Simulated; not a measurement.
**Field-gradient calculation of Fe**

- system: Fe (Fmmm, 1 atom in the cell)
- method: DFT, PBE, PAW with the program's default frozen-core files, scalar-relativistic, spin-polarised

The structure derives from a Materials Project entry. It belongs to a series of runs on one base structure; here: zz strain of +2 %, PAW files. Figures and captions count atoms from 1; the log counts them from 0 in places.

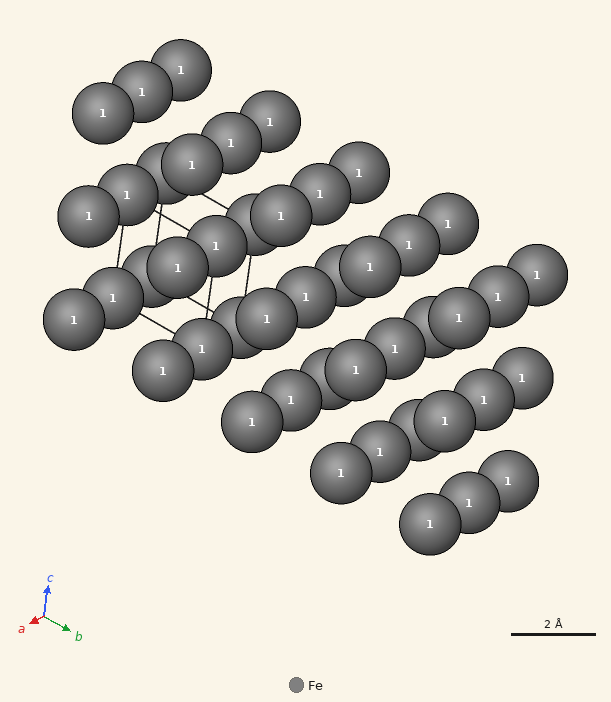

Figure 1. The structure (spheres-only view of the reduced cell, repeated 2 × 4 × 2, seen slightly off an axis; atoms are numbered from 1 in the order of the input).

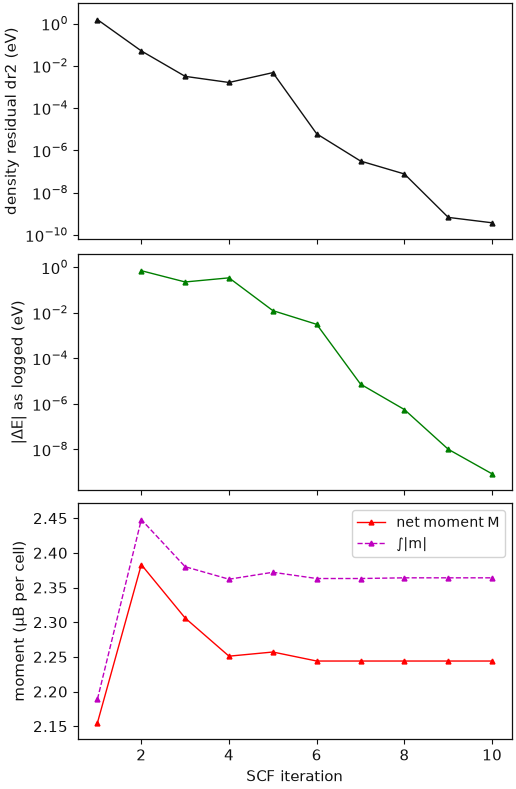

Figure 2. Convergence of the self-consistent field: density residual dr2, size of the energy change and magnetic moment against the SCF iteration. The residual comes down, with one marked jump up, by a factor of about 3, at step 5. The net moment starts and ends at 2.2 μB per cell.

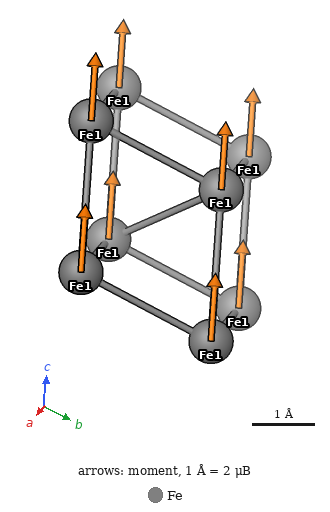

Figure 3. Magnetic moments of the sites as orange arrows (ball-and-stick view of the reduced cell, seen slightly off an axis; atoms are numbered from 1 in the order of the input); small moments hardly show. The run is collinear, so the axis drawn is arbitrary. Site moments: Fe1 (2.29 μB). They are counted near the atoms and needn't add up to the moment of the cell.

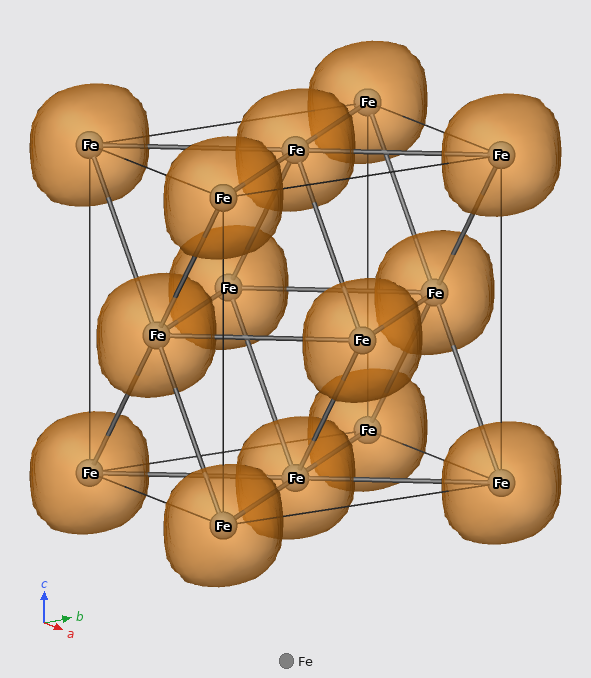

Figure 4. Isosurfaces of the spin density at +0.3 (orange) and −0.3 e/Å³ (purple), seen at an oblique angle. Sticks mark near contacts. The outline is the cell set on symmetry axes. The cell of the calculation (1 atoms) carries 2.2 μB net. Only one sign reaches the isovalue. Core electrons are frozen (PAW), so the fields are smoothed inside the atomic spheres.

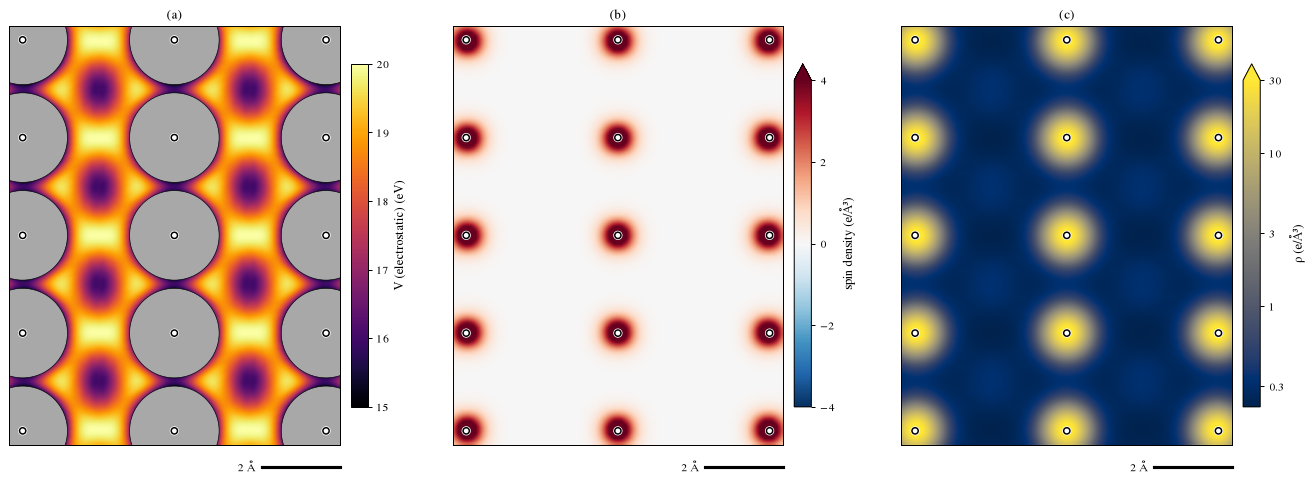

Figure 5. (a) electrostatic potential energy of an electron; (b) spin density; (c) valence pseudo-density on the (101) plane of the conventional cell. Circles mark the nuclei in the plane (Fe). Grey discs, where drawn, cover atomic cores. The section cuts through Fe sites. Fe–Fe (2.50 Å): ρ at the midpoint is about 0.33 e/Å³. Away from the nuclei the density in this plane falls to 0.22 e/Å³ at its lowest. The cell of the calculation (1 atoms) carries 2.2 μB net. Outside the cores the potential energy rises away from the atoms and is highest about 1.5 Å from the nearest atoms; outside the discs it spans about 4 eV, and its zero is arbitrary.

These pictures come from the run below.

**Input file**
```yaml
crystal:
  lattice:
    - [0.0, 1.9417396906, 2.0044072656]
    - [1.4984397099, 0.0, 2.0044072656]
    - [1.4984397099, 1.9417396906, 0.0]
  atoms:
    - { symbol: Fe, position: [0.0, 0.0, 0.0], spin: 3.0 }
magnetization:
  spin_polarized: true
kpoints:
  mp_grid: { grid: [16, 16, 16] }
scf:
  occupations: { method: fermi_dirac, width: 0.05 }
hamiltonian:
  xc: pbe
  pseudopotentials: { kind: paw }
output:
  forces: true
  stress: true
  eigenvalues: true
  efg: { contact_densities: true }
  write_density: true
  write_potential: true
  elf: true
  volumetric_format: npy
```

Launched with:
```bash
dft run input.yaml --threads 1 --pin off --max-ram 3072MiB --backend cpu --events-out ev --progress --plain --runs-dir out
```

**The program's output**
```
Engine: dft, x86_64-unknown-linux-gnu
Pseudopotentials: kind: paw
Pseudopotential: Fe, paw, valence charge 16, recommended cutoff 420 eV (normal), Fe.paw
Functional definition: PBE
  parameter kappa = 0.804
  parameter beta = 0.06672455060314922
  exchange = pbe_x(kappa = kappa, mu = beta*pi^2/3)
  correlation = pbe_c(beta = beta)
Crystal: 1 atoms, lattice volume = 11.664 Å³
Basis set: ecut = 420 eV, 225 PW (Γ), exchange–correlation on 40×36×36 points (8 copies of the dense FFT grid, shifted against one another)
Bands: 14, of which v1, the nominal top of the filled ones, is band 8 counted from 1 (7 counted from 0)
Symmetry: 8 space group operations
Space group: Fmmm (ITA 69), of the structure as read, at distance tolerance 2.3e-5 Å
Magnetic group: BNS 69.521 (UNI 619), of the structure as read, at distance tolerance 2.3e-5 Å
k-points: 621 of 4096
Non-local potential: Fe, projectors of the file, l = 0: 3, l = 1: 2, l = 2: 3, l = 3: 1
PAW form: soft (Blöchl's): semilocal exchange-correlation on the pseudo side does not see the compensation charge
PAW one-centre angular grid: Fe, 590 points (default); XC on 64 Gauss nodes
Initial density: superposition of atomic densities (chi_scale 0.1, normalization cell)
Starting moments: Σ|m| = 3 μB on 1 of 1 site
Initial wavefunctions: pseudopotential atomic-orbital guess
Functional: x = pbe(κ = 0.804, μ = 0.2195149727645171), c = pbe(β = 0.06672455060314922)
SCF iter   1: F=—  HF=-4480.587718 eV  |F-HF|=—  |Δ(HF+E_count)|=         —  Δρ=1.28e-1 (↑1.28e-1 ↓4.71e-2)  dr2=1.53e0  dr2_m=4.77e-1  M=2.155 μB ∫|m|=2.189 μB  β_m=0.30  ethr=3.10e-3  ⟨swp⟩=4.8  Hψ=82831  notcnv=0
Mixer restart at iter 1: flushing history
preconditioner: auto → none  [metal: Δε(μ)=0.001 eV  Ē_g=14.206 eV  σ=0.050 eV  W_gap=0.01  n_scr=0 (ndim 8)  ℏωp=30.8 eV  f_vac=0.000  D(μ)=1.13/eV (n_scr^D=12)]
SCF iter   2: F=—  HF=-4479.885130 eV  |F-HF|=—  |Δ(HF+E_count)|=   7.03e-1  Δρ=2.55e-2 (↑2.29e-2 ↓2.55e-2)  dr2=5.07e-2  dr2_m=3.69e-2  M=2.383 μB ∫|m|=2.448 μB  β_m=0.29  ethr=3.10e-3  ⟨swp⟩=3.1  Hψ=43170  notcnv=0  defer=1206
SCF iter   3: F=—  HF=-4480.110074 eV  |F-HF|=—  |Δ(HF+E_count)|=   2.25e-1  Δρ=2.22e-2 (↑1.71e-2 ↓2.22e-2)  dr2=3.17e-3  dr2_m=3.90e-2  M=2.306 μB ∫|m|=2.380 μB  β_m=0.63  ethr=3.17e-4  ⟨swp⟩=3.1  Hψ=35440  notcnv=0  defer=1224
SCF iter   4: F=—  HF=-4480.451394 eV  |F-HF|=—  |Δ(HF+E_count)|=   3.41e-1  Δρ=3.27e-3 (↑3.27e-3 ↓2.91e-3)  dr2=1.63e-3  dr2_m=5.06e-4  M=2.251 μB ∫|m|=2.362 μB  β_m=0.68  ethr=1.98e-5  ⟨swp⟩=2.8  Hψ=37783  notcnv=0  defer=1224
SCF iter   5: F=—  HF=-4480.463749 eV  |F-HF|=—  |Δ(HF+E_count)|=   1.24e-2  Δρ=5.57e-3 (↑5.57e-3 ↓2.06e-3)  dr2=4.76e-3  dr2_m=3.90e-4  M=2.257 μB ∫|m|=2.372 μB  β_m=0.83  ethr=1.02e-5  ⟨swp⟩=1.0  Hψ=23514  notcnv=0  defer=1208
SCF iter   6: F=—  HF=-4480.466846 eV  |F-HF|=—  |Δ(HF+E_count)|=   3.10e-3  Δρ=2.59e-4 (↑2.59e-4 ↓1.08e-4)  dr2=6.06e-6  dr2_m=2.29e-6  M=2.244 μB ∫|m|=2.363 μB  β_m=0.83  ethr=1.02e-5  ⟨swp⟩=2.5  Hψ=32023  notcnv=0  defer=1249
SCF iter   7: F=—  HF=-4480.466854 eV  |F-HF|=—  |Δ(HF+E_count)|=   7.31e-6  Δρ=7.65e-5 (↑3.59e-5 ↓7.65e-5)  dr2=3.13e-7  dr2_m=2.47e-7  M=2.244 μB ∫|m|=2.363 μB  β_m=0.91  ethr=3.79e-8  ⟨swp⟩=2.0  Hψ=25557  notcnv=0  defer=1249
SCF iter   8: F=—  HF=-4480.466854 eV  |F-HF|=—  |Δ(HF+E_count)|=   5.60e-7  Δρ=3.57e-5 (↑9.10e-6 ↓3.57e-5)  dr2=7.65e-8  dr2_m=4.99e-8  M=2.244 μB ∫|m|=2.364 μB  β_m=0.96  ethr=1.95e-9  ⟨swp⟩=2.1  Hψ=22909  notcnv=0  defer=1249
SCF iter   9: F=—  HF=-4480.466854 eV  |F-HF|=—  |Δ(HF+E_count)|=   1.01e-8  Δρ=1.41e-5 (↑1.18e-5 ↓1.41e-5)  dr2=6.77e-10  dr2_m=1.79e-8  M=2.244 μB ∫|m|=2.364 μB  β_m=0.98  ethr=4.78e-10  ⟨swp⟩=1.5  Hψ=20392  notcnv=0  defer=1249
SCF iter  10: F=-4480.466854 eV  HF=-4480.466854 eV  |F-HF|=2.28e-10  |Δ(HF+E_count)|=  8.40e-10  Δρ=2.78e-6 (↑2.78e-6 ↓1.28e-6)  dr2=3.76e-10  dr2_m=3.61e-10  M=2.244 μB ∫|m|=2.364 μB  ethr=4.23e-12  ⟨swp⟩=6.9  Hψ=88976  notcnv=0
SCF 1 converged in 10 iterations: F = -4480.466854 eV  dr2 = 3.76e-10
  greatest PAW one-centre occupation: 1.001 electrons in one spin orbital (limit 2), on the Fe atom at site 0 (counted from 0), in its partial waves of l = 1
SCF converged after 10 iterations
Magnetization: 2.2437 μB (9.1219 up, 6.8781 down)
Absolute magnetization: 2.3638 μB (∫|ρ↑−ρ↓|, with the PAW one-centre terms)
Spin contamination: 0.0397 ħ² per cell (⟨S²⟩ above its minimum at these occupations)
Per-site moments (μB) at R_I (Å): [(2.290768879814195, 1.011733477502028)]
Free energy (F): -4480.466854 eV
Harris-Foulkes:  -4480.466854 eV  (|F-HF|=2.28e-10)
Internal energy: -4480.457883 eV  (E = F + TS)
E sigma→0 (E₀):  -4480.462369 eV
Entropy (-TS):   -0.008971 eV (-8.971 meV/atom)
Fermi energy:    17.949763 eV
--- Per-component energies (eV) ---
  E_band       = -220.158180
  E_kinetic    = 349.734237
  E_local      = -2097.320578  (includes V_loc(G=0)·N_el)
  E_nonlocal   = 218.874209
  E_hartree    = 879.557886
  E_xc         = -117.627961
  E_vxc        = -151.449749  (∫ρ·V_xc dr)
  E_paw        = -1366.473159  (= ΣΔE_a)
  E_vpaw       = -299.111864  (= ΣTr[D̂ρ^β])
  E_aug_tail   = 0.000892  (compensation charges beyond the density's cutoff)
  E_ewald      = -2347.203410
  E_smearing   = -0.008971  (= −TS)
  E_closure    = 0.000000  (closes the sum)
  Σ components = -4480.466854   (vs F -4480.466854, Δ=0.00e0)
--- Forces (eV/Å), atoms counted from 1 ---
  atom   1  Fe     0.00000000     0.00000000    -0.00000000
  max |Σ_I F_I| component: 1.48e-31 eV/Å
--- Stress (GPa, compression-positive) ---
       -8.207219       0.000000       0.000000
       -0.000000       0.725077      -0.000000
        0.000000      -0.000000      -3.856719
  P = ⅓ Tr σ = -3.7796 GPa (-37.796 kbar)
--- PAW observables at the nuclei: V_zz in 10²¹ V/m², potentials from the cell's mean, atoms counted from 1 ---
  atom   1  Fe V_zz =    +0.593953   η = 0.7203   by run symmetry: allowed
            electrostatic potential = -3212.442463 V   contact ρ = 100578.438945 e/Å³   contact ρ_s (e/Å³): all electrons -3.828324, valence +1.816577
--- Band table (eV; the first three rows and the last of 1242) ---
  k-point 0 ↑: bands = ["-70.1171", "-35.9481", "-35.9282", "-35.9182", "9.5625", "15.4811", "15.7079", "15.9005", "16.6628", "17.0040", "41.1414", "42.1832", "42.8705", "46.9434"]
  k-point 1 ↑: bands = ["-70.1145", "-35.9551", "-35.9364", "-35.9222", "9.7186", "15.4954", "15.7089", "15.9270", "16.6374", "16.9860", "40.5799", "41.7952", "42.5639", "46.3536"]
  k-point 2 ↑: bands = ["-70.1069", "-35.9892", "-35.9536", "-35.9254", "10.1748", "15.4928", "15.6482", "16.0986", "16.5809", "16.9505", "38.5404", "41.0711", "42.2215", "45.5016"]
  k-point 620 ↓: bands = ["-67.3403", "-33.6458", "-33.4130", "-33.2954", "14.4130", "15.9296", "18.6162", "19.9586", "20.1196", "20.5769", "26.6146", "35.2663", "37.0378", "40.7594"]
```

**File v_z.tsv**
```
# z_ang	v_es[eV]	v_tot_up[eV]	v_tot_dn[eV]
# format = dft-planar-average/11
# xc	pbe
# density_cutoff_ev	1680
# datasets	Fe=:simpson_from_first_knot:soft
# lattice	0.000000000	1.941739691	2.004407266
# lattice	1.498439710	0.000000000	2.004407266
# lattice	1.498439710	1.941739691	0.000000000
# sites	1
# site	26	0.000000000	0.000000000	0.000000000
0.000000	-7.709171e-2	-1.545330e1	-1.498103e1
0.136260	3.698814e-1	-1.485908e1	-1.438036e1
0.272521	1.686433e0	-1.312103e1	-1.262541e1
0.408781	3.796993e0	-1.036757e1	-9.861484e0
0.545042	6.542171e0	-6.832261e0	-6.355804e0
0.681302	9.639026e0	-2.880485e0	-2.509355e0
0.817562	1.267109e1	9.783643e-1	1.150335e0
0.953823	1.516311e1	4.144212e0	4.057251e0
1.090083	1.671536e1	6.107869e0	5.797798e0
1.226344	1.721009e1	6.733513e0	6.335786e0
1.362604	1.671536e1	6.107869e0	5.797798e0
1.498864	1.516311e1	4.144212e0	4.057251e0
1.635125	1.267109e1	9.783643e-1	1.150335e0
1.771385	9.639026e0	-2.880485e0	-2.509355e0
1.907646	6.542171e0	-6.832261e0	-6.355804e0
2.043906	3.796993e0	-1.036757e1	-9.861484e0
2.180166	1.686433e0	-1.312103e1	-1.262541e1
2.316427	3.698814e-1	-1.485908e1	-1.438036e1
```

**Key numbers**

- outcome: converged
- space group (tolerance 0.01 Å): Fmmm (69)
- electrons treated: 16
- free energy: −4480.4669 eV
- Fermi energy: 17.950 eV
- net moment of the cell: 2.24 μB
- integrated absolute moment: 2.36 μB
- pressure: −3.78 GPa
- field gradient V_zz (10²¹ V/m²): Fe 0.59
- largest force (length of the vector): under 0.001 eV/Å
- hardware: 1 thread of Intel Xeon (Sapphire Rapids), 64 GiB of memory available, shared host
- wall time: 16 s
- peak memory: 0.53 GiB
